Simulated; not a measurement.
## Band-structure calculation, with input and output: SnSe (part 1 of 2)

The run: band-structure calculation of SnSe (4 atoms in the cell). Method and program: DFT, r2SCAN, plane waves, PAW, no spin polarisation.

The structure derives from a Materials Project entry. The geometry comes from this level: r2scan-rvv10 (a point of a series of strains). It belongs to a series of runs on one base structure; here: hydrostatic strain -4.7%. Figures and captions count atoms from 1; the log counts them from 0 in places.

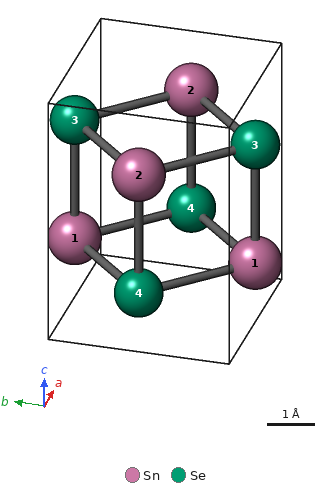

**Figure 1.** The structure as given in the input (ball-and-stick view of the cell of the calculation, seen at an oblique angle; atoms are numbered from 1 in the order of the input). Near neighbours in the crystal (not all of them lie inside the picture): Sn has 6 Se at 2.84 to 2.86 Å; Se has 6 Sn at 2.84 to 2.86 Å.

## The input
```yaml
crystal:
  lattice:
    - [4.0193426663, 0.0, 0.0]
    - [0.0, 4.0193426663, 0.0]
    - [0.0, 0.0, 5.7089561478]
  atoms:
    - { symbol: Sn, position: [0.5, 0.0, 0.2500915766] }
    - { symbol: Sn, position: [0.0, 0.5, 0.7499084234] }
    - { symbol: Se, position: [0.5, 0.0, 0.7498972969] }
    - { symbol: Se, position: [0.0, 0.5, 0.2501027031] }
kpoints:
  mp_grid: { grid: [6, 6, 4] }
  band_path:
    path:
      - [0.0, 0.0, 0.0]
      - [0.0, 0.5, 0.0]
      - [0.5, 0.5, 0.0]
      - [0.0, 0.0, 0.5]
      - [0.0, 0.5, 0.5]
      - [0.5, 0.5, 0.5]
      - [0.0, 0.5, 0.4]
      - [0.0, 0.394531, 0.0]
      - [0.078695, 0.497192, 0.498739]
    npoints: 1
hamiltonian:
  xc: r2scan
scf:
  occupations: { method: fermi_dirac, width: 0.02 }
  n_extra_bands: 5
output:
  forces: true
  stress: true
  eigenvalues: true
  write_density: true
  write_potential: true
  elf: true
  volumetric_format: npy
```

Command:
```bash
dft run input.yaml --threads 4 --pin off --max-ram 4608MiB --backend cpu --events-out ev --progress --plain --runs-dir out
```

## The program's output
```
scf.n_extra_bands = 5 over 30 filled bands (N_el = 60.0): the run solves 35 bands
Engine: dft, aarch64-unknown-linux-gnu
Pseudopotentials: kind: paw
Pseudopotential: Sn, paw, valence charge 14, recommended cutoff 500 eV (meta_gga), Sn.paw
Pseudopotential: Se, paw, valence charge 16, recommended cutoff 500 eV (meta_gga), Se.paw
Functional definition: r2SCAN
  parameter k0 = 0.174
  parameter k1 = 0.065
  parameter a1 = 4.9479
  exchange = r2scan_x(k0 = k0, k1 = k1, a1 = a1)
  correlation = r2scan_c
Crystal: 4 atoms, lattice volume = 92.229 Å³
Basis set: ecut = 500 eV, 2381 PW (Γ), exchange–correlation on 120×120×180 points (64 copies of the dense FFT grid, shifted against one another)
Bands: 35, of which v1, the nominal top of the filled ones, is band 30 counted from 1 (29 counted from 0)
Symmetry: 16 space group operations
Space group: P4/nmm (ITA 129), of the structure as read, at distance tolerance 4.5e-5 Å
k-points: 30 of 144
Non-local potential: Sn, projectors of the file, l = 0: 2, l = 1: 2, l = 2: 2, l = 3: 2
Non-local potential: Se, projectors of the file, l = 0: 2, l = 1: 2, l = 2: 3, l = 3: 1
PAW form: soft (Blöchl's): semilocal exchange-correlation on the pseudo side does not see the compensation charge
PAW frozen core: Sn, regenerated for the run's functional (the file was generated under x = pbe(κ = 0.804, μ = 0.2195149727645171), c = pbe(β = 0.06672455060314922))
PAW frozen core: Se, regenerated for the run's functional (the file was generated under x = pbe(κ = 0.804, μ = 0.2195149727645171), c = pbe(β = 0.06672455060314922))
PAW one-centre angular grid: Sn, 590 points (default); XC on 249 of its mesh's 2787 points in the sphere
PAW one-centre angular grid: Se, 590 points (default); XC on 160 Gauss nodes
Initial density: superposition of atomic densities (neutral atoms: chi_scale 0, normalization atom), corrected by the library's trained network
Initial wavefunctions: pseudopotential atomic-orbital guess
Functional: x = r2scan, c = r2scan; τ floored in thin density (d = 2e-4 eV/Å³)
SCF iter   1: F=—  HF=-23034.585759 eV  |F-HF|=—  |Δ(HF+E_count)|=         —  Δρ=4.45e-3  dr2=1.47e-2  dr2_τ=5.89e-3  ethr=1.77e-3  ⟨swp⟩=7.6  Hψ=4319  notcnv=0
preconditioner: auto → Resta (q_TF=auto, 2.540 Å⁻¹)  ε∞=2.9  [insulator: Δε(μ)=0.761 eV  Ē_g=17.702 eV  σ=0.020 eV  W_gap=1.00  n_scr=28 (ndim 8)  ℏωp=24.5 eV  f_vac=0.002  D(μ)=0.00/eV (n_scr^D=0)  ε∞_Penn≈2.9]
SCF iter   2: F=—  HF=-23034.633524 eV  |F-HF|=—  |Δ(HF+E_count)|=   4.78e-2  Δρ=2.19e-3  dr2=4.89e-3  dr2_τ=6.56e-5  ethr=2.44e-5  ⟨swp⟩=2.5  Hψ=2342  notcnv=0  defer=26
SCF iter   3: F=—  HF=-23034.633386 eV  |F-HF|=—  |Δ(HF+E_count)|=   1.38e-4  Δρ=8.35e-4  dr2=5.48e-4  dr2_τ=1.57e-5  ethr=8.14e-6  ⟨swp⟩=2.0  Hψ=1369  notcnv=0  defer=26
SCF iter   4: F=—  HF=-23034.633492 eV  |F-HF|=—  |Δ(HF+E_count)|=   1.06e-4  Δρ=2.05e-4  dr2=3.05e-5  dr2_τ=6.65e-7  ethr=9.14e-7  ⟨swp⟩=2.0  Hψ=1323  notcnv=0  defer=26
SCF iter   5: F=—  HF=-23034.633502 eV  |F-HF|=—  |Δ(HF+E_count)|=   9.85e-6  Δρ=2.77e-5  dr2=8.46e-7  dr2_τ=4.85e-8  ethr=5.08e-8  ⟨swp⟩=2.0  Hψ=1907  notcnv=0  defer=26
SCF iter   6: F=—  HF=-23034.633501 eV  |F-HF|=—  |Δ(HF+E_count)|=   3.65e-7  Δρ=1.72e-5  dr2=2.93e-7  dr2_τ=4.27e-9  ethr=1.67e-10  ⟨swp⟩=13.1  Hψ=9376  notcnv=0
SCF iter   7: F=-23034.633501 eV  HF=-23034.633501 eV  |F-HF|=1.19e-8  |Δ(HF+E_count)|=   3.95e-8  Δρ=3.78e-6  dr2=1.86e-8  dr2_τ=6.43e-10  ethr=1.67e-10  ⟨swp⟩=6.7  Hψ=6449  notcnv=0
SCF 1 converged in 7 iterations: F = -23034.633501 eV  dr2 = 1.86e-8
  greatest PAW one-centre occupation: 1.000 electrons in one spin orbital (limit 2), on the Se atom at site 3 (counted from 0), in its partial waves of l = 2
```

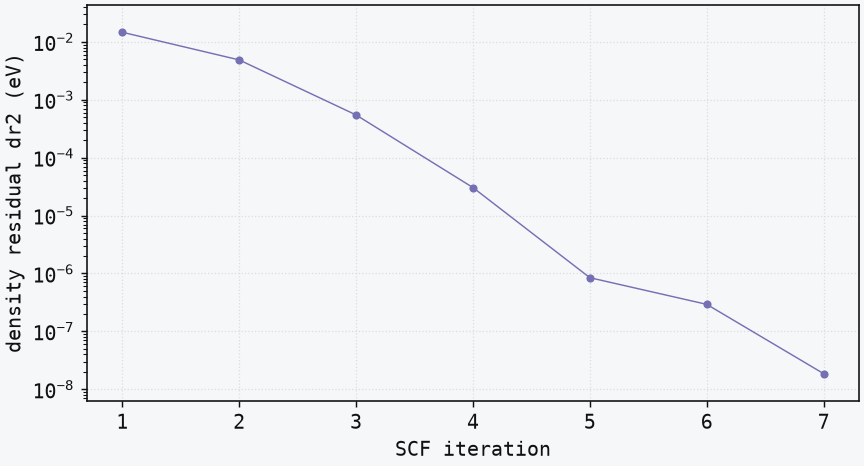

**Figure 2.** Convergence of the self-consistent field: density residual dr2 against the SCF iteration. The residual falls at every step.

```
NSCF: frozen V_eff on 9 k-points
SCF converged after 7 iterations
Free energy (F): -23034.633501 eV
Harris-Foulkes:  -23034.633501 eV  (|F-HF|=1.19e-8)
Internal energy: -23034.633501 eV  (E = F + TS)
E sigma→0 (E₀):  -23034.633501 eV
Fermi energy:    12.132962 eV
--- Per-component energies (eV) ---
  E_band       = -860.777804
  E_kinetic    = 616.646553
  E_local      = -6089.281407  (includes V_loc(G=0)·N_el)
  E_nonlocal   = -1256.662623
  E_hartree    = 3287.819630
  E_xc         = -952.693151
  E_vxc        = -428.645015  (∫ρ·V_xc dr)
  E_paw        = -12161.242731  (= ΣΔE_a)
  E_vpaw       = -302.091729  (= ΣTr[D̂ρ^β])
  E_aug_tail   = -0.000403  (compensation charges beyond the density's cutoff)
  E_vtau       = 23.615472  (kinetic-family band-sum trace: ∫τ·v_τ [+ j·A + Jᵃ·Aᵃ] dr)
  E_ewald      = -6477.160468
  E_core_change = -2.058901  (= ΣΔE_core)
  E_smearing   = -0.000000  (= −TS)
  E_closure    = -0.000000  (closes the sum)
  Σ components = -23034.633501   (vs F -23034.633501, Δ=0.00e0)
--- Forces (eV/Å), atoms counted from 1 ---
  atom   1  Sn     0.00000000     0.00000000    -0.00341237
  atom   2  Sn    -0.00000000     0.00000000     0.00341237
  atom   3  Se    -0.00000000     0.00000000     0.00360840
  atom   4  Se     0.00000000     0.00000000    -0.00360840
  max |Σ_I F_I| component: 0.00e0 eV/Å
--- Stress (GPa, compression-positive) ---
       12.409929      -0.000000      -0.000000
       -0.000000      12.409929       0.000000
       -0.000000       0.000000      12.077195
  P = ⅓ Tr σ = 12.2990 GPa (122.990 kbar)
--- Band table (eV; the first three rows and the last of 30) ---
  k-point 0: bands = ["-37.4278", "-37.4276", "-37.4240", "-37.4239", "-37.4223", "-37.4222", "-37.4195", "-37.4195", "-37.4191", "-37.4191", "-10.8569", "-10.7795", "-10.7773", "-10.7716", "-10.7701", "-10.7701", "-10.7657", "-10.7564", "-10.7345", "-10.7345", "-4.1869", "-2.2931", "4.6242", "5.4875", "6.8772", "6.8772", "7.3219", "8.6671", "8.6671", "8.7120", "14.3814", "16.8292", "16.9583", "16.9583", "17.6506"]
  k-point 1: bands = ["-37.4278", "-37.4276", "-37.4240", "-37.4239", "-37.4223", "-37.4223", "-37.4194", "-37.4194", "-37.4191", "-37.4191", "-10.8419", "-10.7854", "-10.7775", "-10.7694", "-10.7677", "-10.7651", "-10.7651", "-10.7587", "-10.7399", "-10.7399", "-3.9832", "-2.6734", "4.3665", "5.9956", "6.9824", "7.0969", "7.0969", "8.3506", "8.3506", "10.4436", "14.2642", "14.6414", "16.6367", "16.6659", "16.6659"]
  k-point 2: bands = ["-37.4277", "-37.4277", "-37.4239", "-37.4239", "-37.4223", "-37.4223", "-37.4193", "-37.4193", "-37.4193", "-37.4193", "-10.8103", "-10.8100", "-10.7726", "-10.7726", "-10.7640", "-10.7640", "-10.7528", "-10.7528", "-10.7527", "-10.7527", "-3.4127", "-3.4084", "4.8116", "4.8158", "7.6752", "7.6752", "7.6789", "7.6789", "9.7024", "9.7087", "14.4621", "14.4721", "15.4118", "15.4156", "17.0497"]
  k-point 29: bands = ["-37.4278", "-37.4278", "-37.4238", "-37.4238", "-37.4218", "-37.4218", "-37.4193", "-37.4193", "-37.4193", "-37.4193", "-10.8296", "-10.8296", "-10.7777", "-10.7777", "-10.7601", "-10.7601", "-10.7600", "-10.7600", "-10.7289", "-10.7289", "-2.2352", "-2.2352", "3.9263", "3.9263", "5.5375", "5.5375", "5.5416", "5.5416", "10.8183", "10.8183", "13.4403", "13.4403", "16.9847", "16.9847", "16.9872"]
```

## File bands.tsv
```
# k_distance	band_0	band_1	band_2	band_3	band_4	band_5	band_6	band_7	band_8	band_9	band_10	band_11	band_12	band_13	band_14	band_15	band_16	band_17	band_18	band_19	band_20	band_21	band_22	band_23	band_24	band_25	band_26	band_27	band_28	band_29	band_30	band_31	band_32	band_33	band_34
# fermi_ev = 12.132962
# lock_threshold_ev = 1e-6
# [0, 0, 0] at k_distance = 0.000000
# [0, 0.5, 0] at k_distance = 0.781619
# [0.5, 0.5, 0] at k_distance = 1.563237
# [0, 0, 0.5] at k_distance = 2.798015
# [0, 0.5, 0.5] at k_distance = 3.579633
# [0.5, 0.5, 0.5] at k_distance = 4.361252
# [0, 0.5, 0.4] at k_distance = 5.150581
# [0, 0.394531, 0] at k_distance = 5.620675
# [0.078695, 0.497192, 0.498739] at k_distance = 6.205641
# levels_relative_to = fermi_ev
# free_energy_ev = -23034.633501
# largest_residual_norms_ev = 1.422e-4 1.549e-4 1.392e-4 1.585e-4 1.858e-4 2.033e-4 1.399e-4 1.619e-4 1.804e-4 2.060e-4 5.352e-4 5.965e-4 8.125e-4 7.180e-4 5.390e-4 5.905e-4 6.181e-4 7.565e-4 5.117e-4 5.646e-4 5.895e-4 1.039e-3 1.673e-3 1.535e-3 1.626e-3 2.266e-3 2.299e-3 2.603e-3 1.362e-3 1.812e-3 1.384e-3 2.071e-3 1.047e-3 1.573e-3 1.569e-3
0.000000	-49.560761	-49.560571	-49.557009	-49.556889	-49.555309	-49.555197	-49.552455	-49.552455	-49.552027	-49.552027	-22.989836	-22.912505	-22.910310	-22.904545	-22.903015	-22.903015	-22.898649	-22.889406	-22.867445	-22.867445	-16.319837	-14.426030	-7.508785	-6.645444	-5.255760	-5.255760	-4.811067	-3.465813	-3.465813	-3.420948	2.248429	4.696237	4.825315	4.825315	5.517604
0.781619	-49.560656	-49.560656	-49.556842	-49.556842	-49.554985	-49.554985	-49.552302	-49.552302	-49.552234	-49.552234	-22.934540	-22.934540	-22.918103	-22.918103	-22.894413	-22.894413	-22.884413	-22.884413	-22.880703	-22.880703	-14.991806	-14.991806	-8.881087	-8.881087	-5.662540	-5.662540	-3.290298	-3.290298	-0.928569	-0.928569	1.331115	1.331115	1.405633	1.405633	4.313105
1.563237	-49.560816	-49.560816	-49.556763	-49.556763	-49.554750	-49.554750	-49.552571	-49.552571	-49.552029	-49.552029	-22.986890	-22.986890	-22.917138	-22.917138	-22.893256	-22.893256	-22.867595	-22.867595	-22.861830	-22.861830	-14.399674	-14.399674	-7.517971	-7.517971	-6.673921	-6.673921	-5.298305	-5.298305	-5.242543	-5.242543	2.233255	2.233255	6.182261	6.182261	6.316885
2.798015	-49.560666	-49.560665	-49.556900	-49.556899	-49.555253	-49.555253	-49.552239	-49.552239	-49.552238	-49.552238	-22.943237	-22.943000	-22.905590	-22.905552	-22.897000	-22.896952	-22.885776	-22.885776	-22.885693	-22.885693	-15.545617	-15.541334	-7.321385	-7.317135	-4.457786	-4.457786	-4.454101	-4.454101	-2.430608	-2.424287	2.329148	2.339182	3.278794	3.282660	4.916726
3.579633	-49.560660	-49.560660	-49.556795	-49.556795	-49.554986	-49.554986	-49.552297	-49.552297	-49.552229	-49.552229	-22.929493	-22.929493	-22.925560	-22.925560	-22.898665	-22.898665	-22.877295	-22.877295	-22.874597	-22.874597	-14.925741	-14.925741	-9.871814	-9.871814	-3.133066	-3.133066	-3.117432	-3.117432	-0.364755	-0.364755	0.704259	0.704259	0.734481	0.734481	0.982748
```

Time and hardware: the r2SCAN single point behind this (4 atoms in its input) took 9.7 s of wall time on 4 threads of Arm Neoverse N1, with a peak memory of 0.61 GiB. The host was shared with other jobs. The program was a development build.
